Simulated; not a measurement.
# 31P NMR of paramagnetic Na2CoP2O7

Aim: the shifts that the unpaired electrons of Co give to the NMR lines of 31P, 23Na and 17O in Na2CoP2O7 at 320 K.

Main program and level: unnamed code; DFT, PBEsol+U, plane-wave PAW, default files (PAW set soft_2), collinear spin, scalar-relativistic.

## (1) The structure

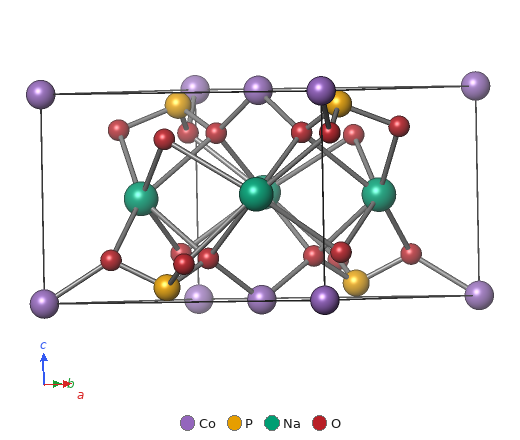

The cell as given, slightly off an axis (cobalt purple, phosphorus orange, sodium teal, oxygen red). Bonds to atoms that aren't drawn are left out. Some periodic images of atoms are drawn too.

The cell is a computed entry of the Materials Project; it need not be the form that is stable at ambient conditions. The atoms were relaxed beforehand at this level of theory at fixed cell, with all moments parallel.

## (2) All moments parallel

The hyperfine field is read from the state with all Co moments parallel, which stands for the saturated paramagnet. A Hubbard U holds the open shell closer to the ion than the plain functional does, which changes how much spin reaches the ligands.

The input, input.yaml:

```yaml
crystal:
  lattice:
    - [7.8709705, 0.0, 0.0]
    - [0.0, 7.8709705, 0.0]
    - [0.0, 0.0, 5.148493]
  atoms:
    - { symbol: Co, position: [0.5, 0.5, 0.0], spin: 3.0 }
    - { symbol: Co, position: [0.0, 0.0, 0.0], spin: 3.0 }
    - { symbol: P, position: [0.1379388708, 0.6379388708, 0.9314660196] }
    - { symbol: P, position: [0.6379388708, 0.8620611292, 0.0685339804] }
    - { symbol: P, position: [0.8620611292, 0.3620611292, 0.9314660196] }
    - { symbol: P, position: [0.3620611292, 0.1379388708, 0.0685339804] }
    - { symbol: Na, position: [0.3309173477, 0.8309173477, 0.5081489908] }
    - { symbol: Na, position: [0.8309173477, 0.6690826523, 0.4918510092] }
    - { symbol: Na, position: [0.6690826523, 0.1690826523, 0.5081489908] }
    - { symbol: Na, position: [0.1690826523, 0.3309173477, 0.4918510092] }
    - { symbol: O, position: [0.3038372456, 0.5799572119, 0.797115661] }
    - { symbol: O, position: [0.8038372456, 0.9200427881, 0.202884339] }
    - { symbol: O, position: [0.6961627544, 0.4200427881, 0.797115661] }
    - { symbol: O, position: [0.1961627544, 0.0799572119, 0.202884339] }
    - { symbol: O, position: [0.4200427881, 0.3038372456, 0.202884339] }
    - { symbol: O, position: [0.9200427881, 0.1961627544, 0.797115661] }
    - { symbol: O, position: [0.5799572119, 0.6961627544, 0.202884339] }
    - { symbol: O, position: [0.0799572119, 0.8038372456, 0.797115661] }
    - { symbol: O, position: [0.1385550045, 0.6385550045, 0.2233945794] }
    - { symbol: O, position: [0.6385550045, 0.8614449955, 0.7766054206] }
    - { symbol: O, position: [0.8614449955, 0.3614449955, 0.2233945794] }
    - { symbol: O, position: [0.3614449955, 0.1385550045, 0.7766054206] }
    - { symbol: O, position: [0.5, 0.0, 0.1813647962] }
    - { symbol: O, position: [0.0, 0.5, 0.8186352038] }
magnetization:
  spin_polarized: true
kpoints:
  mp_grid: { grid: [3, 3, 5] }
scf:
  lower_state_search: "off"
  occupations: { method: fermi_dirac, width: 0.02 }
hamiltonian:
  xc: pbesol
  hubbard: [{ species: Co, l: d, u_eff: 3.3 }]
output:
  efg:
    contact_densities: true
    quadrupole_moments_barn: { Co: 0.42, Na: 0.104, O: -0.02558 }
  forces: false
  write_density: true
  write_potential: true
  elf: true
  volumetric_format: npy
```

Run with:

```
$ dft run input.yaml --threads 4 --pin off --max-ram 16384MiB --backend cpu --events-out ev --progress --plain --runs-dir out
```

Numbers of over 12 decimals in the logs are rounded to 6 here.

The program printed:

```text
[a pick of lines, long numbers rounded; other set-up, energy and force rows are left out]
Functional definition: PBEsol
Crystal: 24 atoms, lattice volume = 318.960 Å³
Basis set: ecut = 420 eV, 6233 PW (Γ)
Symmetry: 8 space group operations
Magnetic group: BNS 113.267 (UNI 927), of the structure as read, at distance tolerance 6.8e-5 Å
k-points: 9 of 45 (time reversal used)
Functional: x = pbesol(κ = 0.804, μ = 0.123457), c = pbesol(β = 0.046)
SCF iter   1: F=—  HF=-26941.432422 eV  |F-HF|=—  |Δ(HF+E_count)|=         —  Δρ=2.57e-1 (↑6.70e-2 ↓2.57e-1)  dr2=3.08e2  dr2_m=3.14e1  M=0.657 μB ∫|m|=0.803 μB  β_m=0.30  ethr=3.10e-3  ⟨swp⟩=6.4  Hψ=8793  notcnv=0  defer=151
preconditioner: auto → Kerker (q_TF=auto, 2.466 Å⁻¹)  [metal: Δε(μ)=0.012 eV  Ē_g=18.283 eV  σ=0.020 eV  W_gap=0.15  n_scr=72 (ndim 8)  ℏωp=25.5 eV  f_vac=0.031  D(μ)=23.32/eV (n_scr^D=264)]
SCF iter   2: F=—  HF=-26917.139337 eV  |F-HF|=—  |Δ(HF+E_count)|=    2.43e1  Δρ=6.05e-2 (↑6.05e-2 ↓6.05e-2)  dr2=2.53e1  dr2_m=6.33e-1  M=6.000 μB ∫|m|=6.045 μB  β_m=0.30  ethr=3.10e-3  ⟨swp⟩=4.3  Hψ=4670  notcnv=0  defer=351
preconditioner: auto → Resta (q_TF=auto, 2.466 Å⁻¹)  ε∞=3.5  [insulator: Δε(μ)=0.055 eV  Ē_g=14.450 eV  σ=0.020 eV  W_gap=0.59  n_scr=72 (ndim 8)  ℏωp=23.0 eV  f_vac=0.038  D(μ)=6.41/eV (n_scr^D=38)  ε∞_Penn≈3.5]
SCF iter   3: F=—  HF=-26912.636218 eV  |F-HF|=—  |Δ(HF+E_count)|=    4.50e0  Δρ=3.46e-2 (↑3.01e-2 ↓3.46e-2)  dr2=7.90e0  dr2_m=3.44e-1  M=6.000 μB ∫|m|=6.034 μB  β_m=0.30  ethr=3.10e-3  ⟨swp⟩=2.9  Hψ=4156  notcnv=0  defer=351
SCF iter   4: F=—  HF=-26912.225445 eV  |F-HF|=—  |Δ(HF+E_count)|=   4.11e-1  Δρ=2.25e-2 (↑1.75e-2 ↓2.25e-2)  dr2=3.36e0  dr2_m=1.60e-1  M=6.000 μB ∫|m|=6.031 μB  β_m=0.54  ethr=3.10e-3  ⟨swp⟩=2.4  Hψ=2874  notcnv=0  defer=382
SCF iter   5: F=—  HF=-26912.826638 eV  |F-HF|=—  |Δ(HF+E_count)|=   6.01e-1  Δρ=1.36e-2 (↑9.00e-3 ↓1.36e-2)  dr2=1.07e0  dr2_m=2.76e-2  M=6.000 μB ∫|m|=6.045 μB  β_m=0.55  ethr=1.93e-3  ⟨swp⟩=4.0  Hψ=3907  notcnv=0  defer=375
SCF iter   6: F=—  HF=-26912.777307 eV  |F-HF|=—  |Δ(HF+E_count)|=   4.93e-2  Δρ=3.22e-3 (↑2.48e-3 ↓3.22e-3)  dr2=9.58e-2  dr2_m=9.85e-3  M=6.000 μB ∫|m|=6.043 μB  β_m=0.69  ethr=6.15e-4  ⟨swp⟩=3.0  Hψ=3812  notcnv=0  defer=376
SCF iter   7: F=—  HF=-26912.764779 eV  |F-HF|=—  |Δ(HF+E_count)|=   1.25e-2  Δρ=1.49e-3 (↑1.41e-3 ↓1.49e-3)  dr2=2.41e-2  dr2_m=7.20e-5  M=6.000 μB ∫|m|=6.042 μB  β_m=0.65  ethr=5.50e-5  ⟨swp⟩=3.6  Hψ=3588  notcnv=0  defer=380
SCF iter   8: F=—  HF=-26912.764631 eV  |F-HF|=—  |Δ(HF+E_count)|=   1.48e-4  Δρ=7.98e-4 (↑6.09e-4 ↓7.98e-4)  dr2=5.34e-3  dr2_m=6.36e-5  M=6.000 μB ∫|m|=6.041 μB  β_m=0.83  ethr=1.38e-5  ⟨swp⟩=2.9  Hψ=3035  notcnv=0  defer=380
SCF iter   9: F=—  HF=-26912.767352 eV  |F-HF|=—  |Δ(HF+E_count)|=   2.72e-3  Δρ=5.12e-4 (↑5.12e-4 ↓4.67e-4)  dr2=2.17e-3  dr2_m=6.79e-6  M=6.000 μB ∫|m|=6.041 μB  β_m=0.73  ethr=3.07e-6  ⟨swp⟩=2.6  Hψ=2752  notcnv=0  defer=380
SCF iter  10: F=—  HF=-26912.767307 eV  |F-HF|=—  |Δ(HF+E_count)|=   4.48e-5  Δρ=9.11e-5 (↑8.33e-5 ↓9.11e-5)  dr2=8.17e-5  dr2_m=1.66e-6  M=6.000 μB ∫|m|=6.041 μB  β_m=0.71  ethr=1.25e-6  ⟨swp⟩=3.6  Hψ=4134  notcnv=0  defer=380
SCF iter  11: F=—  HF=-26912.767798 eV  |F-HF|=—  |Δ(HF+E_count)|=   4.91e-4  Δρ=5.16e-5 (↑2.92e-5 ↓5.16e-5)  dr2=1.30e-5  dr2_m=1.06e-6  M=6.000 μB ∫|m|=6.041 μB  β_m=0.86  ethr=4.69e-8  ⟨swp⟩=2.2  Hψ=3222  notcnv=0  defer=380
SCF iter  12: F=—  HF=-26912.767826 eV  |F-HF|=—  |Δ(HF+E_count)|=   2.86e-5  Δρ=4.20e-5 (↑2.61e-5 ↓4.20e-5)  dr2=7.91e-6  dr2_m=6.17e-7  M=6.000 μB ∫|m|=6.041 μB  β_m=0.93  ethr=7.50e-9  ⟨swp⟩=2.9  Hψ=3245  notcnv=0  defer=380
SCF iter  13: F=—  HF=-26912.767838 eV  |F-HF|=—  |Δ(HF+E_count)|=   1.21e-5  Δρ=4.13e-5 (↑2.69e-5 ↓4.13e-5)  dr2=8.63e-6  dr2_m=4.39e-7  M=6.000 μB ∫|m|=6.041 μB  β_m=0.90  ethr=4.55e-9  ⟨swp⟩=2.9  Hψ=3373  notcnv=0  defer=380
SCF iter  14: F=—  HF=-26912.767843 eV  |F-HF|=—  |Δ(HF+E_count)|=   4.16e-6  Δρ=1.74e-5 (↑5.82e-6 ↓1.74e-5)  dr2=3.81e-7  dr2_m=2.08e-7  M=6.000 μB ∫|m|=6.041 μB  β_m=0.95  ethr=4.55e-9  ⟨swp⟩=2.8  Hψ=2829  notcnv=0  defer=380
SCF iter  15: F=—  HF=-26912.767847 eV  |F-HF|=—  |Δ(HF+E_count)|=   4.86e-6  Δρ=1.43e-5 (↑9.70e-6 ↓1.43e-5)  dr2=6.16e-7  dr2_m=1.02e-7  M=6.000 μB ∫|m|=6.041 μB  β_m=0.98  ethr=5.75e-11  ⟨swp⟩=17.0  Hψ=12508  notcnv=0
SCF iter  16: F=—  HF=-26912.767851 eV  |F-HF|=—  |Δ(HF+E_count)|=   3.92e-6  Δρ=1.21e-5 (↑9.66e-6 ↓1.21e-5)  dr2=8.73e-7  dr2_m=1.45e-8  M=6.000 μB ∫|m|=6.041 μB  β_m=0.90  ethr=2.19e-10  ⟨swp⟩=3.0  Hψ=3614  notcnv=0
SCF iter  17: F=-26912.767852 eV  HF=-26912.767851 eV  |F-HF|=2.97e-8  |Δ(HF+E_count)|=   1.14e-7  Δρ=3.01e-6 (↑2.18e-6 ↓3.01e-6)  dr2=8.06e-8  dr2_m=1.28e-9  M=6.000 μB ∫|m|=6.041 μB  ethr=5.75e-11  ⟨swp⟩=3.6  Hψ=6771  notcnv=0
SCF 1 converged in 17 iterations: F = -26912.767852 eV  dr2 = 8.06e-8
SCF converged after 17 iterations
Magnetization: 6.0000 μB (90.0000 up, 84.0000 down)
Absolute magnetization: 6.0371 μB (∫|ρ↑−ρ↓|, with the PAW one-centre terms)
[...]
electrostatic potential = -1487.869196 V   contact ρ = 15950.543505 e/Å³   contact ρ_s (e/Å³): all electrons +0.159793, valence +0.156887
  atom   7  Na V_zz =    -0.418750   η = 0.2556   by run symmetry: allowed   C_q = -1.0530 MHz
            electrostatic potential = -977.195443 V   contact ρ = 5875.428577 e/Å³   contact ρ_s (e/Å³): all electrons +0.001533, valence +0.001528
  atom   8  Na V_zz =    -0.418750   η = 0.2556   by run symmetry: allowed   C_q = -1.0530 MHz
            electrostatic potential = -977.195443 V   contact ρ = 5875.428577 e/Å³   contact ρ_s (e/Å³): all electrons +0.001533, valence +0.001528
  atom   9  Na V_zz =    -0.418750   η = 0.2556   by run symmetry: allowed   C_q = -1.0530 MHz
            electrostatic potential = -977.195443 V   contact ρ = 5875.428577 e/Å³   contact ρ_s (e/Å³): all electrons +0.001533, valence +0.001528
  atom  10  Na V_zz =    -0.418750   η = 0.2556   by run symmetry: allowed   C_q = -1.0530 MHz
            electrostatic potential = -977.195443 V   contact ρ = 5875.428577 e/Å³   contact ρ_s (e/Å³): all electrons +0.001533, valence +0.001528
  atom  11  O  V_zz =    +8.672681   η = 0.3409   by run symmetry: allowed   C_q = -5.3642 MHz
            electrostatic potential = -618.862167 V   contact ρ = 2142.608345 e/Å³   contact ρ_s (e/Å³): all electrons +0.387760, valence +0.452477
  atom  12  O  V_zz =    +8.672681   η = 0.3409   by run symmetry: allowed   C_q = -5.3642 MHz
            electrostatic potential = -618.862167 V   contact ρ = 2142.608345 e/Å³   contact ρ_s (e/Å³): all electrons +0.387760, valence +0.452477
  atom  13  O  V_zz =    +8.672681   η = 0.3409   by run symmetry: allowed   C_q = -5.3642 MHz
            electrostatic potential = -618.862167 V   contact ρ = 2142.608345 e/Å³   contact ρ_s (e/Å³): all electrons +0.387760, valence +0.452477
  atom  14  O  V_zz =    +8.672681   η = 0.3409   by run symmetry: allowed   C_q = -5.3642 MHz
            electrostatic potential = -618.862167 V   contact ρ = 2142.608345 e/Å³   contact ρ_s (e/Å³): all electrons +0.387760, valence +0.452477
  atom  15  O  V_zz =    +8.672681   η = 0.3409   by run symmetry: allowed   C_q = -5.3642 MHz
            electrostatic potential = -618.862167 V   contact ρ = 2142.608345 e/Å³   contact ρ_s (e/Å³): all electrons +0.387760, valence +0.452477
  atom  16  O  V_zz =    +8.672681   η = 0.3409   by run symmetry: allowed   C_q = -5.3642 MHz
            electrostatic potential = -618.862167 V   contact ρ = 2142.608345 e/Å³   contact ρ_s (e/Å³): all electrons +0.387760, valence +0.452477
  atom  17  O  V_zz =    +8.672681   η = 0.3409   by run symmetry: allowed   C_q = -5.3642 MHz
            electrostatic potential = -618.862167 V   contact ρ = 2142.608345 e/Å³   contact ρ_s (e/Å³): all electrons +0.387760, valence +0.452477
  atom  18  O  V_zz =    +8.672681   η = 0.3409   by run symmetry: allowed   C_q = -5.3642 MHz
            electrostatic potential = -618.862167 V   contact ρ = 2142.608345 e/Å³   contact ρ_s (e/Å³): all electrons +0.387760, valence +0.452477
  atom  19  O  V_zz =    +7.533104   η = 0.1062   by run symmetry: allowed   C_q = -4.6594 MHz
            electrostatic potential = -619.484955 V   contact ρ = 2143.945067 e/Å³   contact ρ_s (e/Å³): all electrons +0.013400, valence +0.020240
  atom  20  O  V_zz =    +7.533104   η = 0.1062   by run symmetry: allowed   C_q = -4.6594 MHz
            electrostatic potential = -619.484955 V   contact ρ = 2143.945067 e/Å³   contact ρ_s (e/Å³): all electrons +0.013400, valence +0.020240
  atom  21  O  V_zz =    +7.533104   η = 0.1062   by run symmetry: allowed   C_q = -4.6594 MHz
            electrostatic potential = -619.484955 V   contact ρ = 2143.945067 e/Å³   contact ρ_s (e/Å³): all electrons +0.013400, valence +0.020240
  atom  22  O  V_zz =    +7.533104   η = 0.1062   by run symmetry: allowed   C_q = -4.6594 MHz
            electrostatic potential = -619.484955 V   contact ρ = 2143.945067 e/Å³   contact ρ_s (e/Å³): all electrons +0.013400, valence +0.020240
  atom  23  O  V_zz =   +12.805012   η = 0.3716   by run symmetry: allowed   C_q = -7.9202 MHz
            electrostatic potential = -617.660155 V   contact ρ = 2141.296189 e/Å³   contact ρ_s (e/Å³): all electrons +0.085543, valence +0.090113
  atom  24  O  V_zz =   +12.805012   η = 0.3716   by run symmetry: allowed   C_q = -7.9202 MHz
            electrostatic potential = -617.660155 V   contact ρ = 2141.296189 e/Å³   contact ρ_s (e/Å³): all electrons +0.085543, valence +0.090113
--- Band table (eV; the first three rows and the last of 18) ---
  k-point 0 ↑: bands = ["-91.4047", "-91.4047", "-54.9064", "-54.9064", "-54.7798", "-54.7798", "-54.7797", "-54.7797", "-45.3135", "-45.3132", "-45.3130", "-45.3130", "-17.7075", "-17.5507", "-17.4417", "-17.4417", "-17.4042", "-17.4021", "-17.3994", "-17.3994", "-17.3976", "-17.3865", "-17.3856", "-17.3811", "-17.3811", "-17.1451", "-16.2191", "-16.2191", "-14.9750", "-14.8994", "-14.3771", "-14.2520", "-14.2520",  [...]
  k-point 1 ↑: bands = ["-91.4047", "-91.4047", "-54.9064", "-54.9064", "-54.7798", "-54.7798", "-54.7798", "-54.7798", "-45.3135", "-45.3132", "-45.3130", "-45.3130", "-17.7156", "-17.5445", "-17.4418", "-17.4418", "-17.4158", "-17.4017", "-17.3984", "-17.3984", "-17.3871", "-17.3865", "-17.3808", "-17.3808", "-17.3575", "-17.1575", "-16.2118", "-16.2118", "-14.9800", "-14.8889", "-14.3770", "-14.2514", "-14.2514",  [...]
  k-point 2 ↑: bands = ["-91.4047", "-91.4046", "-54.9064", "-54.9064", "-54.7797", "-54.7797", "-54.7797", "-54.7797", "-45.3135", "-45.3132", "-45.3130", "-45.3130", "-17.7326", "-17.5162", "-17.4421", "-17.4421", "-17.4060", "-17.4011", "-17.3968", "-17.3968", "-17.3866", "-17.3865", "-17.3801", "-17.3801", "-17.3463", "-17.1688", "-16.1999", "-16.1999", "-14.9850", "-14.8743", "-14.3769", "-14.2504", "-14.2504",  [...]
  k-point 8 ↓: bands = ["-88.2444", "-88.2444", "-51.7871", "-51.7871", "-51.6931", "-51.6931", "-51.6931", "-51.6931", "-45.3133", "-45.3133", "-45.3130", "-45.3130", "-17.6540", "-17.6062", "-17.4398", "-17.4325", "-17.4006", "-17.3995", "-17.3945", "-17.3943", "-17.3912", "-17.3909", "-17.3812", "-17.3804", "-17.2389", "-17.2002", "-16.1611", "-16.1610", "-14.8789", "-14.8463", "-14.2323", "-14.1902", "-14.1315",  [...]
Occupation matrices written to <dir>
[key lines of the parts left out:]
Free energy (F): -26912.767852 eV
Fermi energy:    5.596795 eV
```

It took 48 s on 4 threads of Arm Neoverse V1, shared host; peak memory 1.3 GiB; 3.1 min of CPU time.

The cell holds 6.00 μB on 2 Co, so S = 1.50. The contact field is B = (2μ₀/3) μB ρ_s, 7.769 T for 1 e/Å³, and A_iso = γB/(2πS) sums over all ions. The valence part leaves out the polarisation of the shells that the files keep in the core (H has none; for Li and Na most or all inner electrons count as valence):

| site | atom | atoms in cell | links to Co | field (T) | valence part (T) | A_iso (MHz) |
| --- | --- | --- | --- | --- | --- | --- |
| P | 3 | 4 | 2 Co through links of 121° (2) | 1.24 | 1.22 | 14.3 |
| Na | 7 | 4 | 4 Co through links of 112 to 120° (4) | 0.0119 | 0.0119 | 0.0895 |
| O(1) | 11 | 8 | bonded to 1 Co at 1.97 Å | 3.01 | 3.52 | -11.6 |
| O(2) | 19 | 4 | no Co within 3.2 Å | 0.104 | 0.157 | -0.401 |
| O(3) | 23 | 2 | no Co within 3.2 Å | 0.665 | 0.700 | -2.56 |

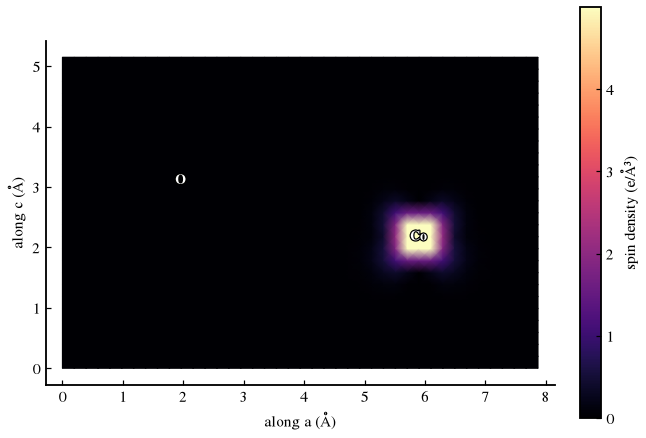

Spin density in the ac plane at fractional y = 0.000, with atoms of Co and O within 0.2 Å of it. The map starts off the cell's origin, so that atoms lie inside it.

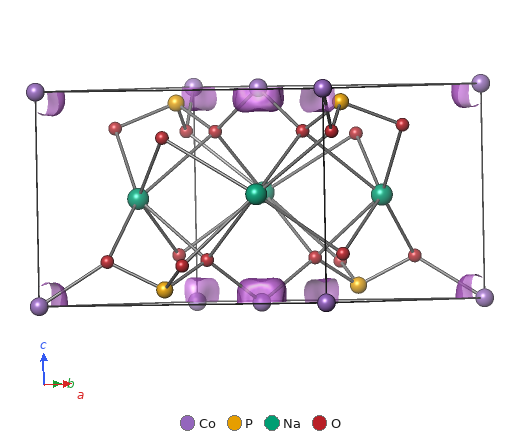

Surface of spin density = 0.45 e/Å³, which holds about 70 % of the integral of its size. Bonds to atoms that aren't drawn are left out.

## (3) Reversing single moments

Above the ordering point the moments are not free: their couplings set the Weiss constant, which scales every shift. Reversing one ion measures these couplings, and shows at once how much of each shift that ion sends.

input.yaml, as its differences from that of step 2:

```diff
@@ -6,4 +6,4 @@
   atoms:
-    - { symbol: Co, position: [0.5, 0.5, 0.0], spin: 3.0 }
-    - { symbol: Co, position: [0.0, 0.0, 0.0], spin: 3.0 }
+    - { symbol: Co, position: [0.5, 0.5, 0.0], spin: -2.5 }
+    - { symbol: Co, position: [0.0, 0.0, 0.0], spin: 2.5 }
     - { symbol: P, position: [0.1379388708, 0.6379388708, 0.9314660196] }
@@ -45,5 +45 @@
   forces: false
-  write_density: true
-  write_potential: true
-  elf: true
-  volumetric_format: npy
```

The program printed:

```text
[a pick of lines, long numbers rounded; other set-up, energy and force rows are left out]
[...]
atom   1  Co V_zz =    +4.832490   η = 0.0000   by run symmetry: allowed   C_q = +49.0766 MHz
[...]
atom   2  Co V_zz =    +4.832457   η = 0.0000   by run symmetry: allowed   C_q = +49.0763 MHz
[...]
atom   3  P  V_zz =    +6.033577   η = 0.4736   by run symmetry: allowed
[...]
atom   4  P  V_zz =    +6.033577   η = 0.4736   by run symmetry: allowed
[...]
atom   5  P  V_zz =    +6.033577   η = 0.4736   by run symmetry: allowed
[...]
atom   6  P  V_zz =    +6.033577   η = 0.4736   by run symmetry: allowed
[...]
atom   7  Na V_zz =    -0.419196   η = 0.2550   by run symmetry: allowed   C_q = -1.0542 MHz
[...]
atom   8  Na V_zz =    -0.419196   η = 0.2550   by run symmetry: allowed   C_q = -1.0542 MHz
[...]
atom   9  Na V_zz =    -0.419196   η = 0.2550   by run symmetry: allowed   C_q = -1.0542 MHz
[...]
atom  14  O  V_zz =    +8.678321   η = 0.3436   by run symmetry: allowed   C_q = -5.3677 MHz
[...]
atom  15  O  V_zz =    +8.678289   η = 0.3436   by run symmetry: allowed   C_q = -5.3677 MHz
[...]
atom  16  O  V_zz =    +8.678321   η = 0.3436   by run symmetry: allowed   C_q = -5.3677 MHz
[...]
atom  17  O  V_zz =    +8.678289   η = 0.3436   by run symmetry: allowed   C_q = -5.3677 MHz
[...]
atom  18  O  V_zz =    +8.678321   η = 0.3436   by run symmetry: allowed   C_q = -5.3677 MHz
[...]
atom  19  O  V_zz =    +7.529791   η = 0.1045   by run symmetry: allowed   C_q = -4.6573 MHz
[...]
atom  20  O  V_zz =    +7.529791   η = 0.1045   by run symmetry: allowed   C_q = -4.6573 MHz
[...]
atom  21  O  V_zz =    +7.529791   η = 0.1045   by run symmetry: allowed   C_q = -4.6573 MHz
[...]
atom  22  O  V_zz =    +7.529791   η = 0.1045   by run symmetry: allowed   C_q = -4.6573 MHz
[...]
atom  23  O  V_zz =   +12.805598   η = 0.3717   by run symmetry: allowed   C_q = -7.9205 MHz
[...]
atom  24  O  V_zz =   +12.805598   η = 0.3717   by run symmetry: allowed   C_q = -7.9205 MHz
[...]
Occupation matrices written to <dir>
```

The job ended after 44 s (4 threads; peak memory 1.4 GiB).

The parallel state has -26912.7679 eV at zero smearing. Each flip reverses one ion with all its periodic images. It gives an energy and, by half the change of the contact field, the share of that set of ions in each shift at 320 K (ppm; atoms of one site can get unlike shares):

| atom reversed | energy (eV) | change (meV) | P | Na | O(1) | O(2) | O(3) |
| --- | --- | --- | --- | --- | --- | --- | --- |
| Co1 | -26912.7808 | -13.0 | 2170 | 21 | 580 / 9960 | 182 | 1160 |

In mean-field theory Θ = ΔE (S + 1) / (6 S k_B): Θ = -42 K. Couplings between an ion and its own images are missing, and in this cell images lie no farther than 1.2 times the shortest distance between magnetic ions, so couplings that may matter are lost and this Θ is not relied on. Θ = 0 is used for the shifts.

(Part 1 of 2 ends here.)

[Logs are printed without paths, hosts, clocks, repeated set-up lines and the standing remarks that a program may print on its own settings, such as how far it seeks lower states.]

[Hosts, paths, dates, database ids (printed as entryN), source tags and the programs' standing remarks are cut or masked in the printed files.]
